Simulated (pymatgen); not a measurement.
# MgAu₃ seen with X-rays and with neutrons

MgAu₃ (space group I4/mmm, No. 139), with a = 4.082 Å and c = 8.320 Å (computed by DFT). Both patterns were computed from this one structure by kinematic theory, for X-rays of 0.6199 Å and neutrons of 2.0775 Å (nuclear scattering alone). The axis Q = 4π sin θ/λ doesn’t depend on the wavelength, so lines of the same planes stand at the same place.

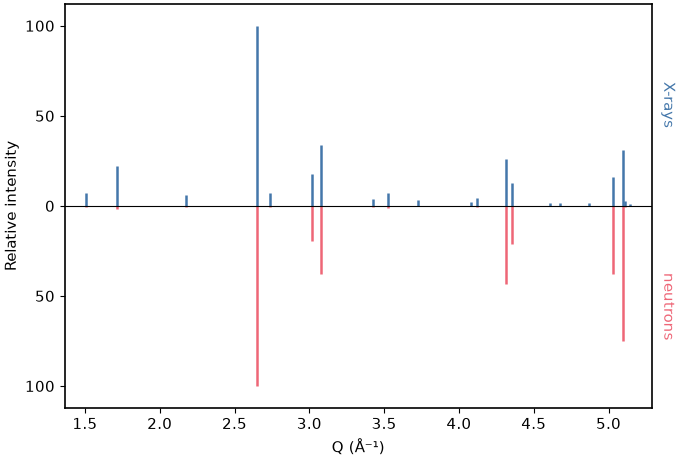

(112), at d = 2.372 Å, is the strongest line with both in the range shown. (312) goes from 31 % with X-rays to 75 % with neutrons. X-rays scatter from electrons, so Au with 79 of them outweighs Mg with 12, and the atoms' scattering falls off towards high Q. Neutrons scatter from nuclei, without such a fall-off, and with scattering lengths that have nothing to do with the number of electrons: 7.6 fm for Au and 5.4 fm for Mg. The X-ray pattern was computed with the atoms at rest, the neutron pattern with B factors of 0.6 to 1.5 Å². Both patterns are scaled to their strongest line in the range shown; lines under about 1 % are missing. The structure is taken as given: this run doesn't tell whether it is the form that the compound takes at room conditions.

Measured cost of the runs behind these results (pymatgen, MgAu3), all on 1 thread of Arm Neoverse V1, shared host:

| run | wall time |
| --- | --- |
| X-ray powder pattern | 1.4 s |
| neutron powder pattern | 1.5 s |
